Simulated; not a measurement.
# PdS₂ and PdTe₂: how the bands change down the column

PdS₂ and PdTe₂ in single layers of one structure, both calculated with the PBE functional. They differ in one element alone, S and Te, which stand in one column of the periodic table. Each panel has its zero at its own valence-band top.

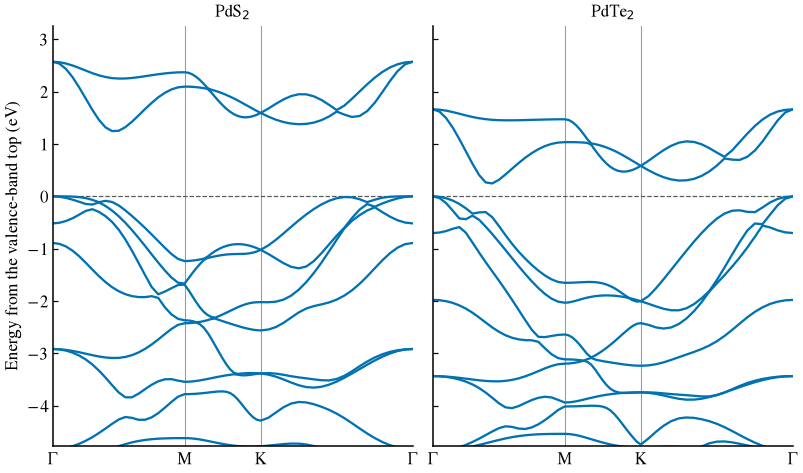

| compound | a (Å) | gap on the path (eV) | kind | valence top | conduction bottom |
| --- | --- | --- | --- | --- | --- |
| PdS₂ | 3.55 | 1.25 | indirect | Γ | between Γ and M (about 45 % of the way from Γ) |
| PdTe₂ | 4.02 | 0.25 | indirect | Γ | between Γ and M (about 45 % of the way from Γ) |

From PdS₂ to PdTe₂ the gap falls, from 1.25 to 0.25 eV. Both gaps are indirect on this path. Spin–orbit coupling is left out, which matters most for the heaviest of them.

Wall times of the underlying runs (SCF and bands, PBE, 3 atoms, cutoff 420 eV), on shared hosts:

| formula | k-mesh | hardware | wall time |
| --- | --- | --- | --- |
| PdS2 | 9×9×1 | 4 threads of AMD EPYC 9R45 (Zen 5) | 0.86 s |
| Te2Pd | 8×8×1 | 4 threads of Intel Xeon Platinum 8259CL at 2.50GHz (Skylake/Cascade Lake) | 4.4 s |
